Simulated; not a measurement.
# CO on a TiAl(101) slab cut from the P4/mmm phase: a line through a two-coordinate scan, part 4 of 4

One line of a two-coordinate grid on CO on a TiAl(101) slab cut from the P4/mmm phase (12 atoms of substrate and one adsorbate in a 2 × 1 cell): position of C13 along the second surface vector, from above Al11 is varied, at position of C13 along the first surface vector, from above Al11 = 0.167.

DFT PBE, scalar-relativistic, plane waves, PAW. Earlier steps stand in the parts before.

## Step 10: Point (1/6, 5/6) of the map's two axes

input.yaml

```yaml
crystal:
  lattice:
    - [5.6441828185, 0.0, 0.0]
    - [0.0, 4.9582470464, 0.0]
    - [0.0, 0.0, 21.3373158495]
  atoms:
    - { symbol: Ti, position: [0.0, 0.3239558521, 0.1874650039] }
    - { symbol: Ti, position: [0.5, 0.3239558521, 0.1874650039] }
    - { symbol: Al, position: [0.25, 0.8239558521, 0.1874650039] }
    - { symbol: Al, position: [0.75, 0.8239558521, 0.1874650039] }
    - { symbol: Ti, position: [0.0, 0.6377058009, 0.2955249637] }
    - { symbol: Ti, position: [0.5, 0.6377058009, 0.2955249637] }
    - { symbol: Al, position: [0.25, 0.140217807, 0.2945495963] }
    - { symbol: Al, position: [0.75, 0.140217807, 0.2945495963] }
    - { symbol: Ti, position: [0.0, 0.9595688062, 0.3998010289] }
    - { symbol: Ti, position: [0.5, 0.9595688062, 0.3998010289] }
    - { symbol: Al, position: [0.25, 0.4566105095, 0.407141925] }
    - { symbol: Al, position: [0.75, 0.4566105095, 0.407141925] }
    - { symbol: C, position: [0.3333333333, 1.2899438428, 0.4888771934] }
    - { symbol: O, position: [0.3333333333, 1.2899438428, 0.542773382] }
basis:
  ecutwfc: 420
kpoints:
  mp_grid: { grid: [5, 6, 1] }
hamiltonian:
  xc: pbe
scf:
  occupations: { method: gaussian, width: 0.1 }
output:
  forces: true
  eigenvalues: true
relax:
  adjacent_minimum: "off"
  f_tol: 0.025
  max_steps: 16
  constraints:
    - { sites: [0, 1, 2, 3, 4, 5, 6, 7, 8, 9, 10, 11] }
    - { sites: [12, 13], fix: xy }
efield:
  axis: 3
  dipole_correction: true
  ramp_width: 0.04
```

Launch:

```
$ dft run input.yaml --threads 4 --pin off --max-ram 12288MiB --backend cpu --events-out ev --progress --plain --runs-dir out
```

The log of the run:

```text
Warning: RAYON_NUM_THREADS=4 ignored (pool sized by the plan → 4); use --threads N
Engine: dft, aarch64-unknown-linux-gnu
Pseudopotentials: kind: paw
Pseudopotential: Ti, paw, valence charge 12, recommended cutoff 420 eV (normal), Ti.paw
Pseudopotential: Al, paw, valence charge 3, recommended cutoff 420 eV (normal), Al.paw
Pseudopotential: C, paw, valence charge 4, recommended cutoff 420 eV (normal), C.paw
Pseudopotential: O, paw, valence charge 6, recommended cutoff 420 eV (normal), O.paw
Functional definition: PBE
  parameter kappa = 0.804
  parameter beta = 0.06672455060314922
  exchange = pbe_x(kappa = kappa, mu = beta*pi^2/3)
  correlation = pbe_c(beta = beta)
Crystal: 14 atoms, lattice volume = 597.130 Å³
Basis set: ecut = 420 eV, 11749 PW (Γ), exchange–correlation on 80×72×288 points (8 copies of the dense FFT grid, shifted against one another)
Bands: 64, of which v1, the nominal top of the filled ones, is band 50 counted from 1 (49 counted from 0)
Symmetry: 1 space group operations
Space group: P1 (ITA 1), of the structure as read, at distance tolerance 8.4e-5 Å
k-points: 16 of 30 (time reversal used)
Non-local potential: Ti, projectors of the file, l = 0: 3, l = 1: 2, l = 2: 3, l = 3: 1
Non-local potential: Al, projectors of the file, l = 0: 2, l = 1: 2, l = 2: 1
Non-local potential: C, projectors of the file, l = 0: 2, l = 1: 2, l = 2: 1
Non-local potential: O, projectors of the file, l = 0: 2, l = 1: 2, l = 2: 1
PAW form: soft (Blöchl's): semilocal exchange-correlation on the pseudo side does not see the compensation charge
PAW one-centre angular grid: Ti, 590 points (default); XC on 64 Gauss nodes
PAW one-centre angular grid: Al, 110 points (default); XC on 64 Gauss nodes
PAW one-centre angular grid: C, 110 points (default); XC on 64 Gauss nodes
PAW one-centre angular grid: O, 110 points (default); XC on 64 Gauss nodes
Initial density: superposition of atomic densities (neutral atoms: chi_scale 0, normalization atom), corrected by the library's trained network
Initial wavefunctions: pseudopotential atomic-orbital guess
Functional: x = pbe(κ = 0.804, μ = 0.2195149727645171), c = pbe(β = 0.06672455060314922)
SCF iter   1: F=—  HF=-19038.884066 eV  |F-HF|=—  |Δ(HF+E_count)|=         —  Δρ=7.57e-3  dr2=1.75e0  ethr=1.77e-3  p=-0.149 e·Å  D=-4.52e-2 V/Å  ΔV_dip=0.96 eV  dr2_dipole=1.52e-1  V_vac-E_F(+/−)=5.33/4.37 eV  ⟨swp⟩=7.3  Hψ=4942  notcnv=0
efield: sawtooth ramp at fractional position 0.8451 (placed from the atoms, in the widest stretch of the axis that holds none; the zero of the levels goes with the place), width 0.0400; the density the first Hamiltonian is built on has a dipole p = -0.149 e·Å; the dipole correction subtracts the counter field D = -4.52e-2 V/Å, which shifts the + side's vacuum level by +0.96 eV against the − side's; the planar-averaged density in the ramp window peaks in size at 2.0e-5 e/Å³
preconditioner: auto → LDOS  [metal: Δε(μ)=0.026 eV  Ē_g=4.322 eV  σ=0.100 eV  W_gap=0.14  n_scr=84 (ndim 8)  ℏωp=10.7 eV  f_vac=0.545  D(μ)=12.25/eV (n_scr^D=80)  β→1.0]
SCF iter   2: F=—  HF=-19038.827431 eV  |F-HF|=—  |Δ(HF+E_count)|=   5.66e-2  Δρ=3.18e-3  dr2=2.29e-1  ethr=1.75e-3  p=-0.104 e·Å  D=-3.15e-2 V/Å  ΔV_dip=0.67 eV  dr2_dipole=1.95e-2  V_vac-E_F(+/−)=4.85/4.18 eV  ⟨swp⟩=2.0  Hψ=1272  notcnv=0  defer=35
SCF iter   3: F=—  HF=-19038.825655 eV  |F-HF|=—  |Δ(HF+E_count)|=   1.78e-3  Δρ=7.99e-4  dr2=1.31e-2  ethr=2.29e-4  p=-0.104 e·Å  D=-3.16e-2 V/Å  ΔV_dip=0.67 eV  dr2_dipole=1.49e-3  V_vac-E_F(+/−)=4.89/4.22 eV  ⟨swp⟩=2.0  Hψ=1081  notcnv=0  defer=72
SCF iter   4: F=—  HF=-19038.825939 eV  |F-HF|=—  |Δ(HF+E_count)|=   2.84e-4  Δρ=2.04e-4  dr2=5.37e-4  ethr=1.31e-5  p=-0.103 e·Å  D=-3.13e-2 V/Å  ΔV_dip=0.67 eV  dr2_dipole=6.38e-5  V_vac-E_F(+/−)=4.88/4.21 eV  ⟨swp⟩=2.0  Hψ=1396  notcnv=0  defer=38
SCF iter   5: F=—  HF=-19038.826075 eV  |F-HF|=—  |Δ(HF+E_count)|=   1.36e-4  Δρ=7.79e-5  dr2=4.42e-5  ethr=5.37e-7  p=-0.102 e·Å  D=-3.09e-2 V/Å  ΔV_dip=0.66 eV  dr2_dipole=8.27e-8  V_vac-E_F(+/−)=4.87/4.21 eV  ⟨swp⟩=2.7  Hψ=1395  notcnv=0  defer=38
SCF iter   6: F=-19038.826109 eV  HF=-19038.826103 eV  |F-HF|=5.42e-6  |Δ(HF+E_count)|=   2.82e-5  Δρ=3.07e-5  dr2=5.21e-6  ethr=1.56e-8  p=-0.102 e·Å  D=-3.09e-2 V/Å  ΔV_dip=0.66 eV  dr2_dipole=6.84e-8  V_vac-E_F(+/−)=4.87/4.21 eV  ⟨swp⟩=16.2  Hψ=5093  notcnv=0
SCF 1 converged in 6 iterations: F = -19038.826109 eV  dr2 = 5.21e-6
relax step   1: F+E_penalty+E_count = -19038.82610884 eV  Δ(F+E_penalty+E_count) = +0.000e0 eV  max|allowed force component| = 2.036e0 eV/Å  Δτ_max = 0.0000 Å  (6 SCF iters, dr2 threshold 1.56e-5 eV, accepted)
Initial density: handed on by an earlier stage of this run
Initial wavefunctions: those handed on with the density
iter 1 solved again at ethr=1.51e-5 eV; its pass at ethr=3.10e-3 eV (dr2=1.51e-2 eV) is discarded
SCF iter   1: F=—  HF=-19038.848699 eV  |F-HF|=—  |Δ(HF+E_count)|=         —  Δρ=1.15e-3  dr2=1.52e-2  ethr=1.51e-5  p=-0.102 e·Å  D=-3.09e-2 V/Å  ΔV_dip=0.66 eV  dr2_dipole=5.58e-3  V_vac-E_F(+/−)=4.88/4.22 eV  ⟨swp⟩=2.0  Hψ=2592  notcnv=0
efield: sawtooth ramp at fractional position 0.8451 (handed on by an earlier solve), width 0.0400; the density the first Hamiltonian is built on has a dipole p = -0.102 e·Å; the dipole correction subtracts the counter field D = -3.09e-2 V/Å, which shifts the + side's vacuum level by +0.66 eV against the − side's; the planar-averaged density in the ramp window peaks in size at 5.7e-6 e/Å³
preconditioner: auto → LDOS  [metal: Δε(μ)=0.008 eV  Ē_g=4.318 eV  σ=0.100 eV  W_gap=0.04  n_scr=84 (ndim 8)  ℏωp=10.7 eV  f_vac=0.545  D(μ)=13.91/eV (n_scr^D=84)  β→1.0]
SCF iter   2: F=—  HF=-19038.846363 eV  |F-HF|=—  |Δ(HF+E_count)|=   2.34e-3  Δρ=4.79e-4  dr2=1.64e-3  ethr=1.51e-5  p=-0.122 e·Å  D=-3.71e-2 V/Å  ΔV_dip=0.79 eV  dr2_dipole=2.05e-4  V_vac-E_F(+/−)=5.00/4.21 eV  ⟨swp⟩=2.0  Hψ=1352  notcnv=0
SCF iter   3: F=—  HF=-19038.846115 eV  |F-HF|=—  |Δ(HF+E_count)|=   2.48e-4  Δρ=1.06e-4  dr2=1.07e-4  ethr=1.64e-6  p=-0.118 e·Å  D=-3.58e-2 V/Å  ΔV_dip=0.76 eV  dr2_dipole=1.28e-6  V_vac-E_F(+/−)=4.98/4.21 eV  ⟨swp⟩=2.3  Hψ=1379  notcnv=0
SCF iter   4: F=-19038.846157 eV  HF=-19038.846144 eV  |F-HF|=1.33e-5  |Δ(HF+E_count)|=   2.91e-5  Δρ=2.51e-5  dr2=5.21e-6  ethr=1.00e-7  p=-0.119 e·Å  D=-3.60e-2 V/Å  ΔV_dip=0.77 eV  dr2_dipole=1.14e-7  V_vac-E_F(+/−)=4.98/4.21 eV  ⟨swp⟩=10.8  Hψ=4992  notcnv=0
SCF 2 converged in 4 iterations: F = -19038.846157 eV  dr2 = 5.21e-6
relax step   2: F+E_penalty+E_count = -19038.84615744 eV  Δ(F+E_penalty+E_count) = -2.005e-2 eV  max|allowed force component| = 4.693e-1 eV/Å  Δτ_max = 0.0149 Å  (4 SCF iters, dr2 threshold 1.00e-4 eV, accepted)
SCF iter   1: F=—  HF=-19038.847973 eV  |F-HF|=—  |Δ(HF+E_count)|=         —  Δρ=5.88e-4  dr2=4.14e-3  ethr=5.43e-5  p=-0.119 e·Å  D=-3.60e-2 V/Å  ΔV_dip=0.77 eV  dr2_dipole=1.45e-3  V_vac-E_F(+/−)=4.98/4.21 eV  ⟨swp⟩=2.0  Hψ=1410  notcnv=0
efield: sawtooth ramp at fractional position 0.8451 (handed on by an earlier solve), width 0.0400; the density the first Hamiltonian is built on has a dipole p = -0.119 e·Å; the dipole correction subtracts the counter field D = -3.60e-2 V/Å, which shifts the + side's vacuum level by +0.77 eV against the − side's; the planar-averaged density in the ramp window peaks in size at 6.1e-6 e/Å³
preconditioner: auto → LDOS  [metal: Δε(μ)=0.015 eV  Ē_g=4.307 eV  σ=0.100 eV  W_gap=0.08  n_scr=84 (ndim 8)  ℏωp=10.7 eV  f_vac=0.545  D(μ)=13.87/eV (n_scr^D=84)  β→1.0]
SCF iter   2: F=—  HF=-19038.847637 eV  |F-HF|=—  |Δ(HF+E_count)|=   3.36e-4  Δρ=2.03e-4  dr2=4.31e-4  ethr=4.14e-6  p=-0.125 e·Å  D=-3.79e-2 V/Å  ΔV_dip=0.81 eV  dr2_dipole=1.05e-4  V_vac-E_F(+/−)=5.02/4.21 eV  ⟨swp⟩=2.0  Hψ=1345  notcnv=0
SCF iter   3: F=-19038.847655 eV  HF=-19038.847647 eV  |F-HF|=7.64e-6  |Δ(HF+E_count)|=   9.93e-6  Δρ=3.98e-5  dr2=1.28e-5  ethr=1.38e-8  p=-0.124 e·Å  D=-3.75e-2 V/Å  ΔV_dip=0.80 eV  dr2_dipole=4.05e-8  V_vac-E_F(+/−)=5.01/4.21 eV  ⟨swp⟩=11.5  Hψ=5667  notcnv=0
SCF 3 converged in 3 iterations: F = -19038.847655 eV  dr2 = 1.28e-5
relax step   3: F+E_penalty+E_count = -19038.84765477 eV  Δ(F+E_penalty+E_count) = -1.497e-3 eV  max|allowed force component| = 8.145e-2 eV/Å  Δτ_max = 0.0082 Å  (3 SCF iters, dr2 threshold 1.38e-5 eV, accepted)
SCF iter   1: F=—  HF=-19038.848104 eV  |F-HF|=—  |Δ(HF+E_count)|=         —  Δρ=6.40e-4  dr2=2.81e-3  ethr=7.92e-5  p=-0.124 e·Å  D=-3.75e-2 V/Å  ΔV_dip=0.80 eV  dr2_dipole=6.65e-4  V_vac-E_F(+/−)=5.01/4.21 eV  ⟨swp⟩=2.0  Hψ=1371  notcnv=0
efield: sawtooth ramp at fractional position 0.8451 (handed on by an earlier solve), width 0.0400; the density the first Hamiltonian is built on has a dipole p = -0.124 e·Å; the dipole correction subtracts the counter field D = -3.75e-2 V/Å, which shifts the + side's vacuum level by +0.80 eV against the − side's; the planar-averaged density in the ramp window peaks in size at 6.1e-6 e/Å³
preconditioner: auto → LDOS  [metal: Δε(μ)=0.017 eV  Ē_g=4.305 eV  σ=0.100 eV  W_gap=0.10  n_scr=84 (ndim 8)  ℏωp=10.7 eV  f_vac=0.546  D(μ)=13.83/eV (n_scr^D=84)  β→1.0]
SCF iter   2: F=—  HF=-19038.847818 eV  |F-HF|=—  |Δ(HF+E_count)|=   2.86e-4  Δρ=2.25e-4  dr2=5.40e-4  ethr=2.81e-6  p=-0.126 e·Å  D=-3.82e-2 V/Å  ΔV_dip=0.81 eV  dr2_dipole=8.58e-5  V_vac-E_F(+/−)=5.03/4.21 eV  ⟨swp⟩=2.0  Hψ=1488  notcnv=0
SCF iter   3: F=—  HF=-19038.847791 eV  |F-HF|=—  |Δ(HF+E_count)|=   2.73e-5  Δρ=4.18e-5  dr2=1.03e-5  ethr=5.40e-7  p=-0.125 e·Å  D=-3.80e-2 V/Å  ΔV_dip=0.81 eV  dr2_dipole=2.32e-8  V_vac-E_F(+/−)=5.02/4.21 eV  ⟨swp⟩=2.0  Hψ=1354  notcnv=0
SCF iter   4: F=—  HF=-19038.847900 eV  |F-HF|=—  |Δ(HF+E_count)|=   1.10e-4  Δρ=1.10e-5  dr2=1.11e-6  ethr=1.03e-8  p=-0.125 e·Å  D=-3.80e-2 V/Å  ΔV_dip=0.81 eV  dr2_dipole=1.07e-7  V_vac-E_F(+/−)=5.02/4.21 eV  ⟨swp⟩=2.9  Hψ=1678  notcnv=0
SCF iter   5: F=—  HF=-19038.847902 eV  |F-HF|=—  |Δ(HF+E_count)|=   1.72e-6  Δρ=3.74e-6  dr2=1.80e-7  ethr=1.11e-9  p=-0.125 e·Å  D=-3.80e-2 V/Å  ΔV_dip=0.81 eV  dr2_dipole=1.42e-8  V_vac-E_F(+/−)=5.02/4.21 eV  ⟨swp⟩=2.0  Hψ=1352  notcnv=0
SCF iter   6: F=-19038.847902 eV  HF=-19038.847902 eV  |F-HF|=4.27e-8  |Δ(HF+E_count)|=   2.04e-7  Δρ=1.19e-6  dr2=1.25e-8  ethr=1.00e-10  p=-0.125 e·Å  D=-3.80e-2 V/Å  ΔV_dip=0.81 eV  dr2_dipole=1.71e-9  V_vac-E_F(+/−)=5.02/4.21 eV  ⟨swp⟩=12.4  Hψ=4249  notcnv=0
SCF 4 converged in 6 iterations: F = -19038.847902 eV  dr2 = 1.25e-8
relax step   4: F+E_penalty+E_count = -19038.84790215 eV  Δ(F+E_penalty+E_count) = -2.474e-4 eV  max|allowed force component| = 6.397e-3 eV/Å  Δτ_max = 0.0091 Å  (6 SCF iters, accepted)
SCF converged after 6 iterations
Free energy (F): -19038.847902 eV
Harris-Foulkes:  -19038.847902 eV  (|F-HF|=4.27e-8)
Internal energy: -19038.778868 eV  (E = F + TS)
E sigma→0 (E₀):  -19038.813385 eV
Entropy (-TS):   -0.069034 eV (-4.931 meV/atom)
Fermi energy:    0.910433 eV
Dipole field:    D = -0.037933 V/Å  (p = -0.125177 e·Å, saw-weighted, corrected)
Work function:   Φ+ = 5.0237 eV   Φ− = 4.2142 eV
Levels:          The Fermi level and band energies are counted from a zero that moves with the ramp; work functions are not
--- Per-component energies (eV) ---
  E_band       = -1987.331757
  E_kinetic    = 2024.772374
  E_local      = -52732.324387  (includes V_loc(G=0)·N_el)
  E_nonlocal   = 194.534450
  E_hartree    = 25335.626624
  E_xc         = -936.878736
  E_vxc        = -1047.778626  (∫ρ·V_xc dr)
  E_paw        = -9350.234400  (= ΣΔE_a)
  E_vpaw       = -1093.919705  (= ΣTr[D̂ρ^β])
  E_aug_tail   = 0.003180  (compensation charges beyond the density's cutoff)
  E_efield     = 0.002374  (sawtooth field / dipole correction)
  E_vefield    = -3.864746  (∫n·V_field dr)
  E_ewald      = 16425.719653
  E_smearing   = -0.069034  (= −TS)
  E_closure    = -0.000000  (closes the sum)
  Σ components = -19038.847902   (vs F -19038.847902, Δ=0.00e0)
--- Forces (eV/Å), atoms counted from 1 ---
  atom   1  Ti    -0.01003681     0.04846591     0.35358369
  atom   2  Ti     0.01462240    -0.00632540     0.33584805
  atom   3  Al     0.01908254     0.03181348    -0.33032386
  atom   4  Al    -0.01222470     0.04095121    -0.32907823
  atom   5  Ti     0.06131131    -0.00211052     0.10128213
  atom   6  Ti    -0.07553669    -0.05353759     0.28928429
  atom   7  Al    -0.02280349    -0.10079304     0.01445671
  atom   8  Al     0.05061906    -0.08860221    -0.01760604
  atom   9  Ti    -0.14280674    -0.29277821    -0.07624676
  atom  10  Ti    -0.08113060     0.17818529     0.57073403
  atom  11  Al    -0.22074284     0.89533025    -0.90057949
  atom  12  Al     0.05139908     0.09247635    -0.02287491
  atom  13  C      0.32117901    -0.44167020     0.00510580
  atom  14  O      0.04707362    -0.30141017     0.00639679
  max |Σ_I F_I| component: 1.78e-5 eV/Å
--- Band table (eV; the first three rows and the last of 16) ---
  k-point 0: bands = ["-55.9864", "-55.9297", "-55.8545", "-55.7908", "-55.5884", "-55.5286", "-32.4304", "-32.3745", "-32.3163", "-32.2902", "-32.2478", "-32.2403", "-32.2258", "-32.1894", "-32.1592", "-32.1058", "-32.0307", "-32.0048", "-31.9480", "-31.8598", "-31.7792", "-31.7336", "-31.6799", "-31.5667", "-22.7233", "-9.1881", "-7.5312", "-6.6512", "-5.7842", "-5.7179", "-5.3386", "-3.9720", "-3.3455", "-3.0545", "-2.3963", "-1.8164", "-1.4272", "-1.2865", "-1.2658", "-1.1960", "-0.9610", "-0.7552", "-0.6973", "-0.6678", "-0.1256", "0.0758", "0.2981", "0.4661", "0.5844", "0.6421", "0.9086", "1.0690", "1.5050", "1.6649", "1.8116", "2.1125", "2.1509", "2.2506", "2.5772", "2.6301", "2.7541", "2.7936", "2.9827", "3.0030"]
  k-point 1: bands = ["-55.9864", "-55.9297", "-55.8545", "-55.7908", "-55.5884", "-55.5286", "-32.4306", "-32.3745", "-32.3162", "-32.2906", "-32.2480", "-32.2403", "-32.2261", "-32.1898", "-32.1597", "-32.1061", "-32.0307", "-32.0045", "-31.9477", "-31.8598", "-31.7792", "-31.7335", "-31.6798", "-31.5668", "-22.7231", "-9.1658", "-7.3923", "-6.5983", "-5.7807", "-5.7324", "-5.2729", "-4.0179", "-3.4073", "-2.8963", "-2.4694", "-2.2151", "-1.7422", "-1.6958", "-1.5078", "-1.1063", "-0.7331", "-0.5872", "-0.3998", "-0.3126", "0.0148", "0.1210", "0.3286", "0.4377", "0.5537", "0.7280", "0.8449", "1.1881", "1.3669", "1.5323", "1.7351", "1.9584", "2.1858", "2.2397", "2.3944", "2.4683", "2.7472", "2.8548", "2.9365", "2.9638"]
  k-point 2: bands = ["-55.9864", "-55.9297", "-55.8544", "-55.7908", "-55.5884", "-55.5286", "-32.4309", "-32.3747", "-32.3160", "-32.2913", "-32.2484", "-32.2402", "-32.2267", "-32.1905", "-32.1607", "-32.1066", "-32.0307", "-32.0039", "-31.9471", "-31.8598", "-31.7792", "-31.7335", "-31.6797", "-31.5668", "-22.7227", "-9.1227", "-7.0328", "-6.4723", "-5.7883", "-5.7503", "-5.2204", "-4.2165", "-3.5331", "-2.9378", "-2.5021", "-2.4406", "-2.2455", "-1.9004", "-1.4690", "-0.9171", "-0.7137", "-0.6442", "-0.2522", "0.0241", "0.1507", "0.2943", "0.3955", "0.4915", "0.6244", "0.8870", "0.9957", "1.1644", "1.2640", "1.4351", "1.4588", "1.6643", "1.8277", "1.9962", "2.0285", "2.4648", "2.5693", "2.7289", "2.8427", "2.9882"]
  k-point 15: bands = ["-55.9676", "-55.9487", "-55.8394", "-55.8060", "-55.5707", "-55.5465", "-32.4141", "-32.3912", "-32.2713", "-32.2542", "-32.2215", "-32.2021", "-32.1613", "-32.1485", "-32.1240", "-32.0841", "-32.0203", "-31.9852", "-31.9675", "-31.9403", "-31.8733", "-31.7310", "-31.7201", "-31.6922", "-22.7230", "-9.1161", "-6.8329", "-6.3682", "-5.9048", "-5.7341", "-5.6051", "-4.8789", "-4.1564", "-3.4732", "-2.7753", "-1.6779", "-1.2722", "-1.2218", "-0.9086", "-0.5660", "-0.3894", "-0.3287", "-0.0975", "0.1537", "0.2110", "0.3693", "0.5638", "0.6907", "0.7764", "0.9368", "1.0154", "1.1400", "1.2941", "1.4298", "1.5703", "1.7057", "1.8774", "2.0166", "2.1860", "2.4270", "2.4878", "2.5795", "2.6591", "2.7856"]
--- Relaxed structure (4 steps of the walk, 4 accepted, 0 SCFs on fresh bases) ---
  F+E_penalty+E_count = -19038.84790215 eV   max|allowed force component| = 6.397e-3 eV/Å
  atoms:
    - { symbol: Ti, position: [0.0, 0.32395585210000005, 0.18746500390000004] }
    - { symbol: Ti, position: [0.5, 0.32395585210000005, 0.18746500390000004] }
    - { symbol: Al, position: [0.25, 0.8239558521000001, 0.18746500390000004] }
    - { symbol: Al, position: [0.7500000000000001, 0.8239558521000001, 0.18746500390000004] }
    - { symbol: Ti, position: [0.0, 0.6377058009000002, 0.29552496370000003] }
    - { symbol: Ti, position: [0.5, 0.6377058009000002, 0.29552496370000003] }
    - { symbol: Al, position: [0.25, 0.14021780700000006, 0.29454959630000005] }
    - { symbol: Al, position: [0.7500000000000001, 0.14021780700000006, 0.29454959630000005] }
    - { symbol: Ti, position: [0.0, 0.9595688062000002, 0.39980102890000013] }
    - { symbol: Ti, position: [0.5, 0.9595688062000002, 0.39980102890000013] }
    - { symbol: Al, position: [0.25, 0.4566105095000001, 0.4071419250000001] }
    - { symbol: Al, position: [0.7500000000000001, 0.4566105095000001, 0.4071419250000001] }
    - { symbol: C, position: [0.3333333333, 1.2899438428000003, 0.4879665391884993] }
    - { symbol: O, position: [0.3333333333, 1.2899438428000003, 0.542895971491043] }
```

Run time: 60 s. Hardware: 4 threads of Arm Neoverse V1, shared host; peak memory 1.4 GiB.

Relaxation path:

```
step  energy from step 1 (eV/cell)  largest force component (eV/Å)
   1                        0.0000                          2.0356
   2                       -0.0200                          0.4693
   3                       -0.0215                          0.0814
   4                       -0.0218                          0.0064
```

Step 1 is the start.

Read from this run: work function 5.02 eV (top face), 4.21 eV (bottom face); dipole along +c -0.125 e·Å per cell.

## Step 11: What came out

The summary covers parts 1 to 4.

```
position of C13 along the second surface vector, from above Al11  step  energy (eV)  slope (eV per unit fraction)  height above the surface (Å)  work function of the top face (eV)  dipole moment (e·Å)
                                                           0.000     3         1.21                          −0.6                          1.92                                4.84               −0.099
                                                           0.167     4         0.99                          −3.1                          1.77                                4.98               −0.122
                                                           0.333     5         0.23                          −2.9                          1.55                                5.32               −0.175
                                                           0.500     6         0.00                          −0.3                          1.69                                5.30               −0.172
                                                           0.667     7         0.17                           2.8                          1.50                                5.39               −0.184
                                                           0.833    10         1.10                           3.7                          1.72                                5.02               −0.125
```

Energies count from the lowest point of the line. Slopes come from the forces (and the stress, where the cell changes), not from differences of energies.

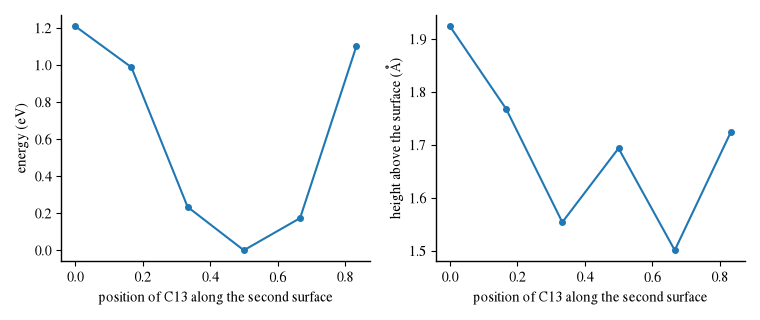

Energy and height above the surface along the line.

```csv
run,outcome
"step 8, run with occupations.method fermi_dirac, occupations.width 0.3, n_extra_bands 0 (against step 7)",refused
```

In words: The lowest point of the line is at 0.500. Energies and slopes round the minimum, fitted together, put the minimum at 0.5217, with a curvature of about 13 eV per (unit fraction)². The highest point computed, at 0.000, lies 1.21 eV above the lowest. This is one cut through a surface in two coordinates; the map's lowest point lies off it. Spin polarisation is off in the runs that give these values; a magnetic solution could lie lower.
